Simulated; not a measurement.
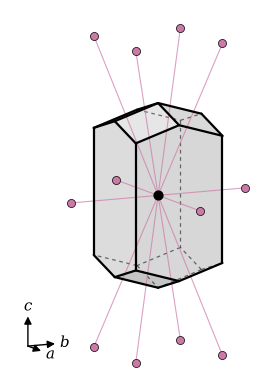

For BiPbBrO₂, the input geometry of an electronic-structure calculation (not necessarily at equilibrium): the Wigner–Seitz cell of the crystal's lattice, with lines to the lattice points that define its faces. The drawing is computed from the coordinates (standard cell, symmetry found to 0.002 Å).

a = 4.010 Å, b = 4.010 Å, c = 13.193 Å, α = 90.00°, β = 90.00°, γ = 90.00°; lattice centring I.

Q: Describe the polyhedron.

A: An elongated dodecahedron: 12 faces (8 with 4 edges, 4 with 6 edges), 28 edges, 18 vertices. Its volume is that of the primitive cell, 106.1 Å³.

Q: Which lattice vectors do the faces bisect?

A:
| example | length (Å) | faces | edges of each | area (Å²) |
| --- | --- | --- | --- | --- |
| a | 4.01 | 4 | 6 | 24.0 |
| 1/2 a + 1/2 b + 1/2 c | 7.18 | 8 | 4 | 4.4 |

The PBEsol single point behind this (5 atoms in its input) took 28 s on one thread (processor not recorded). The program was a development build.
